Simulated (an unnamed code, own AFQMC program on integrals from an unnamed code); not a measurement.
# NH₃ (singlet): quantum Monte Carlo beside coupled cluster as a free ligand, def2-TZVP, part 2 of 2

unnamed code, Gaussian basis, and an in-house AFQMC program on its integrals; all values are calculated; def2-TZVP, frozen cores.

## Step 10: Phaseless AFQMC, CISD trial on RHF

It reads the integrals that the CCSD(T) run on this determinant wrote.

Command:

```console
$ afqmc ham --method phaseless --trial cisd --walkers 4000 --populations 20 --least-time 60 --time-step 0.005 --steps-per-block 50 --equilibration-blocks 28 --max-blocks 4000 --target-error 0.0001 --factor-cut 1e-05 --seed 9182 --release-times 0.24,0.5,1,1.5 --release-step 0.02 --release-every 3 --taylor-order 6
```

The log of the run:

```text
orbitals 48  electrons 4 4  factors 346 of 347
reference energy -56.21747584 Eh
CCSD correlation -0.23960657 Eh in 9 cycles, weight of the determinant in the CISD state 0.9304
energy of the start -56.457087 Eh
 block  time / (1/Eh)  mean weight  energy / Eh
     1     0.250  1.0001  -56.456988
     2     0.500  1.0001  -56.459369
     3     0.750  0.9997  -56.461989
     4     1.000  1.0001  -56.462451
     5     1.250  0.9997  -56.463413
     6     1.500  1.0002  -56.464082
     7     1.750  1.0001  -56.464111
     8     2.000  1.0001  -56.464639
     9     2.250  1.0001  -56.464987
    10     2.500  1.0001  -56.464273
    11     2.750  1.0004  -56.464863
    13     3.250  1.0000  -56.463221
    15     3.750  1.0003  -56.463975
    17     4.250  1.0001  -56.465083
    19     4.750  1.0001  -56.463770
    21     5.250  1.0001  -56.464130
    23     5.750  0.9998  -56.464375
    25     6.250  1.0000  -56.464891
    27     6.750  0.9999  -56.465122
    29     7.250  0.9999  -56.464288
    31     7.750  1.0004  -56.464198
    33     8.250  1.0001  -56.464688
    35     8.750  1.0006  -56.463779
    37     9.250  0.9997  -56.463700
    39     9.750  0.9999  -56.465017
    41    10.250  1.0000  -56.464647
    43    10.750  1.0002  -56.464039
    45    11.250  0.9996  -56.464386
    47    11.750  1.0000  -56.463914
    49    12.250  1.0000  -56.464208
    51    12.750  0.9998  -56.463986
    53    13.250  0.9999  -56.464992
    55    13.750  0.9996  -56.464670
    57    14.250  1.0001  -56.463852
    59    14.750  0.9999  -56.464828
    61    15.250  0.9998  -56.464067
    63    15.750  0.9997  -56.464262
    65    16.250  0.9997  -56.463639
    67    16.750  1.0000  -56.464222
    69    17.250  0.9999  -56.464254
    71    17.750  0.9997  -56.463642
    73    18.250  0.9999  -56.464889
    75    18.750  0.9998  -56.465199
    77    19.250  1.0005  -56.464479
    79    19.750  1.0001  -56.464351
    81    20.250  0.9998  -56.464373
    83    20.750  1.0002  -56.465225
    85    21.250  1.0003  -56.465585
    87    21.750  1.0005  -56.465124
    89    22.250  0.9997  -56.465184
    91    22.750  1.0000  -56.464382
    93    23.250  0.9997  -56.464864
    95    23.750  1.0000  -56.465760
    97    24.250  1.0004  -56.464522
    99    24.750  0.9998  -56.464323
   101    25.250  1.0000  -56.464307
   103    25.750  1.0000  -56.464690
   105    26.250  0.9999  -56.465193
   107    26.750  1.0001  -56.464712
   109    27.250  0.9997  -56.463499
   111    27.750  1.0000  -56.464806
   113    28.250  1.0000  -56.463597
   115    28.750  1.0000  -56.463814
   117    29.250  1.0002  -56.465377
error from the spread of 20 populations
released: time / (1/Eh)  energy / Eh  error  mean overlap
  0.24  -56.464498  0.000064  0.9980
  0.50  -56.464548  0.000052  0.9977
  1.00  -56.464479  0.000056  0.9998
  1.50  -56.464652  0.000068  0.9980
energy -56.464414 +/- 0.000100 Eh
```

Energy -1536.4750 ± 0.0027 eV. Caveats: constraint bias not in the error.

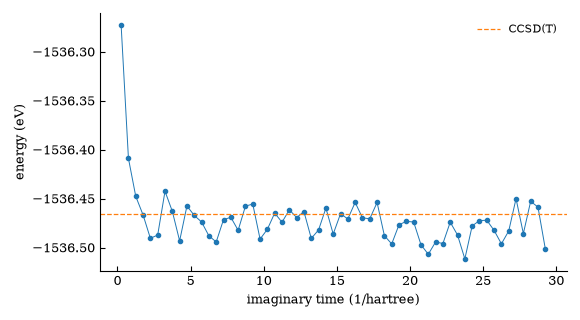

Block energies along the walk.

## Step 11: Phaseless AFQMC, single-determinant trial on RHF

It reads the integrals that the CCSD(T) run on this determinant wrote.

Command:

```console
$ afqmc ham --method phaseless --trial hf --walkers 4000 --populations 20 --least-time 40 --time-step 0.005 --steps-per-block 20 --equilibration-blocks 112 --max-blocks 4000 --target-error 0.00051 --factor-cut 1e-05 --seed 2498 --taylor-order 6
```

The log of the run:

```text
orbitals 48  electrons 4 4  factors 346 of 347
reference energy -56.21747584 Eh
CCSD correlation -0.23960657 Eh in 9 cycles, weight of the determinant in the CISD state 0.9304
energy of the start -56.217476 Eh
 block  time / (1/Eh)  mean weight  energy / Eh
     1     0.100  1.0016  -56.297056
     2     0.200  1.0019  -56.348176
     3     0.300  1.0021  -56.378174
     4     0.400  1.0016  -56.399726
     5     0.500  1.0010  -56.414121
     6     0.600  1.0013  -56.429798
     7     0.700  1.0009  -56.436474
     8     0.800  1.0006  -56.441945
     9     0.900  1.0005  -56.442814
    10     1.000  1.0003  -56.446538
    19     1.900  1.0001  -56.469055
    28     2.800  0.9999  -56.462755
    37     3.700  0.9997  -56.470726
    46     4.600  1.0002  -56.462762
    55     5.500  1.0003  -56.472541
    64     6.400  0.9998  -56.463513
    73     7.300  1.0000  -56.462938
    82     8.200  1.0001  -56.466796
    91     9.100  1.0002  -56.465974
   100    10.000  0.9999  -56.461669
   109    10.900  1.0007  -56.464459
   118    11.800  1.0002  -56.464281
   127    12.700  1.0002  -56.466069
   136    13.600  1.0003  -56.464921
   145    14.500  0.9999  -56.460247
   154    15.400  1.0001  -56.463052
   163    16.300  1.0001  -56.460131
   172    17.200  1.0003  -56.467266
   181    18.100  1.0005  -56.464349
   190    19.000  1.0000  -56.465621
   199    19.900  1.0000  -56.465386
   208    20.800  1.0002  -56.466996
   217    21.700  0.9998  -56.458723
   226    22.600  1.0000  -56.461727
   235    23.500  0.9996  -56.459879
   244    24.400  1.0001  -56.464920
   253    25.300  1.0001  -56.468330
   262    26.200  0.9998  -56.469596
   271    27.100  0.9997  -56.474084
   280    28.000  1.0002  -56.467074
   289    28.900  1.0000  -56.464922
   298    29.800  1.0000  -56.469845
   307    30.700  0.9999  -56.467458
   316    31.600  1.0003  -56.472155
   325    32.500  1.0003  -56.468055
   334    33.400  0.9995  -56.463816
   343    34.300  0.9999  -56.471017
   352    35.200  0.9997  -56.463485
   361    36.100  0.9999  -56.463566
error from the spread of 20 populations
energy -56.465741 +/- 0.000656 Eh
```

Energy -1536.5111 ± 0.0179 eV. Caveats: constraint bias not in the error.

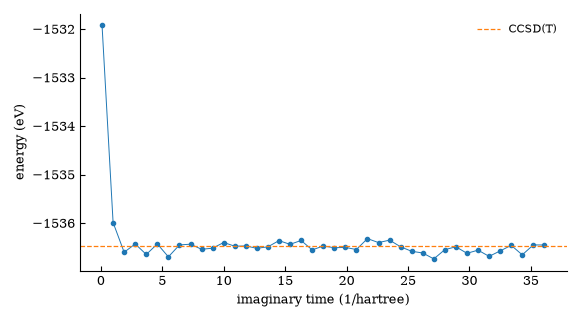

Block energies along the walk.

## Step 12: Free-projection AFQMC, CISD trial on RHF

It reads the integrals that the CCSD(T) run on this determinant wrote.

Command:

```console
$ afqmc ham --method free --trial cisd --walkers 4000 --time-step 0.03 --max-blocks 4000 --target-error 0.0002 --factor-cut 1e-05 --seed 9937 --times 0,0.3,0.6,1.2,1.8,2.4,3.6,4.8,6 --taylor-order 8
```

The log of the run:

```text
orbitals 48  electrons 4 4  factors 346 of 347
reference energy -56.21747584 Eh
CCSD correlation -0.23960657 Eh in 9 cycles, weight of the determinant in the CISD state 0.9304
repeat  energy at the last time / Eh  error
    10  -56.464729  0.000489
    20  -56.464821  0.000351
    30  -56.464702  0.000278
    40  -56.464721  0.000213
time / (1/Eh)  energy / Eh  error  mean overlap
  0.00  -56.457116  0.000046  1.0750
  0.30  -56.462989  0.000055  1.0732
  0.60  -56.464112  0.000048  1.0718
  1.20  -56.464565  0.000058  1.0698
  1.80  -56.464591  0.000064  1.0706
  2.40  -56.464588  0.000067  1.0710
  3.60  -56.464777  0.000087  1.0688
  4.80  -56.464597  0.000170  1.0684
  6.00  -56.464733  0.000209  1.0744
energy -56.464733 +/- 0.000209 Eh
```

Energy -1536.4837 ± 0.0057 eV. Caveats: remainder of the start not in the error.

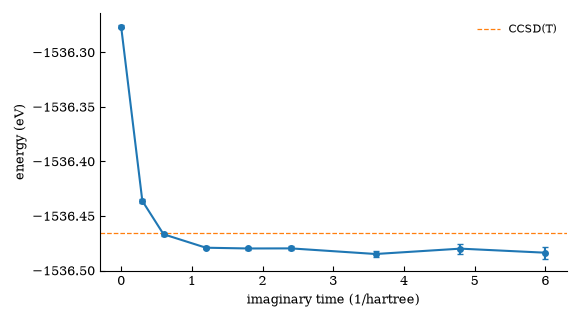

Energy against projection time, with error bars.

## Step 13: UHF

in.yaml

```yaml
crystal:
  periodic: [false, false, false]
  atoms:
    - {symbol: N, position_ang: [-0.971757, 0.570741, -0.179803]}
    - {symbol: H, position_ang: [-1.762416, -0.046967, -0.362488]}
    - {symbol: H, position_ang: [-0.939493, 1.207987, -0.975388]}
    - {symbol: H, position_ang: [-1.257515, 1.145219, 0.612910]}
basis:
  gaussian: {orbitals: def2-TZVP}
magnetization: {spin_polarized: true, initial_magnetization: 0}
hamiltonian: {xc: hf}
output: {orbitals: {seedname: orbitals}}
```

Command:

```console
$ dft run in.yaml --threads 1 --pin off --events-out ev --progress --plain --max-ram 24576MiB --backend cuda --devices 0, --max-vram 18GiB
```

The log of the run:

```text
Functional definition: HF
  name "HF"
  cite "Fock, Z. Phys. 61, 126 (1930) doi:10.1007/BF01340294"
  parent pbe
  exchange = exact_x
  correlation = 0
314 factors; their error is unknown
mean field evaluation 1: about -1527.9783 eV, gradient 2.1e1 eV
mean field evaluation 2: about -1529.2505 eV, gradient 1.1e1 eV
mean field evaluation 4: about -1529.7354 eV, gradient 2.0e-1 eV
mean field evaluation 8: about -1529.7554 eV, gradient 1.6e-4 eV
mean field -1529.75544389 eV, -56.2174756576 hartree, gradient 1.2e-5 eV, S^2 0.000000; 0 other end points of the search recorded, 0 dependent functions left out
reference -1529.75544389 eV, -56.2174756576 hartree; 5, 5 occupied and 44, 44 virtual orbitals, 314 factors
Total energy: -1529.75544389 eV, -56.2174756576 hartree
```

It took 8 s on 1 × H100 (card shared with other runs) with 1 thread, shared host.

From the report: ⟨S²⟩ of the determinant 0.000 (pure singlet: 0.00).

## Step 14: All levels side by side

On the RHF determinant, counted from CCSDT(Q) (a yardstick, not exact):

```
                                                              level  energy (eV)  from CCSDT(Q) (kJ/mol)  statistical error (kJ/mol)
                                                                 HF   -1529.7554                  +648.8                                  
                                                                MP2   -1535.9059                   +55.4                                  
                                                               CCSD   -1536.2755                   +19.8                                  
                                                            CCSD(T)   -1536.4654                    +1.4                                  
                                                           CCSDT(Q)   -1536.4803                     0.0                                  
              Phaseless AFQMC, CISD trial, step 0.005, 4000 walkers   -1536.4750                    +0.5                         0.3
Phaseless AFQMC, single-determinant trial, step 0.005, 4000 walkers   -1536.5111                    -3.0                         1.7
         Free-projection AFQMC, CISD trial, step 0.03, 4000 walkers   -1536.4837                    -0.3                         0.5
```

The functionals' totals stand on their own zeros and serve differences with other points: PBE -1537.660 eV; r2SCAN -1538.682 eV; PBE0 -1537.793 eV; B3LYP -1539.768 eV; wB97M-V -1538.747 eV; B2PLYP -1538.276 eV.

## Step 15: Outcome

The summary covers parts 1 to 2.

| quantity | value |
| --- | --- |
| CCSD(T) on RHF from CCSDT(Q) | +1.4 kJ/mol |
| Phaseless AFQMC, CISD trial on RHF from CCSDT(Q) | +0.5 ± 0.3 kJ/mol |
| Phaseless AFQMC, single-determinant trial on RHF from CCSDT(Q) | -3.0 ± 1.7 kJ/mol |
| Free-projection AFQMC, CISD trial on RHF from CCSDT(Q) | -0.3 ± 0.5 kJ/mol |

In words: On RHF the phaseless walk with the CISD trial lies +0.5 kJ/mol from CCSDT(Q), within three error bars. Free projection has no constraint; at the last time it gives -0.3 ± 0.5 kJ/mol. Error bars are statistical and leave out the constraint, the time step and what remains of the start.

Hardware used for the timed runs behind this: one NVIDIA H100 GPU (processor not recorded). Some GPUs were shared, and the unnamed code was a development build.
